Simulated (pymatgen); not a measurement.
# TiBr₂: powder lines when the lattice is scaled

TiBr₂ (space group P3̄m1, No. 164), with a = 3.629 Å and c = 6.492 Å. Kinematic patterns for Cu Kα₁ radiation (1.5406 Å), computed for this cell and for copies with all axes scaled by −2.0 % and +1.0 %.

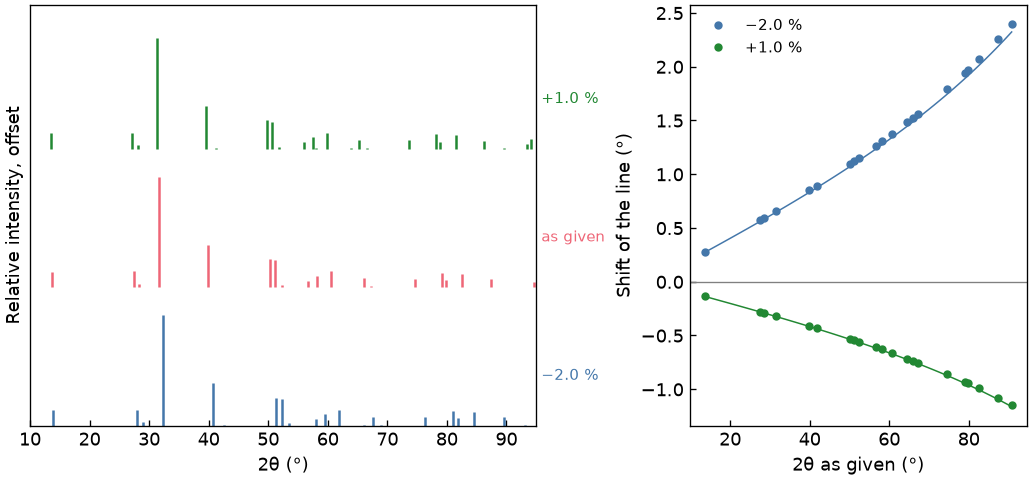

When every axis shrinks by 2.0 %, (001) at 13.63° moves by 0.28° and (006) at 90.78° by 2.40°. Differentiating Bragg's law gives Δ(2θ) = −2 tan θ · Δd/d (the curves on the right), so the same strain shifts lines at high angles most. That's why lattice constants are best taken from them.

Measured cost of the runs behind these results (pymatgen, X-ray powder pattern, TiBr2): 3 runs, 1.4 to 1.5 s each, on 1 thread of Arm Neoverse V1, shared host.
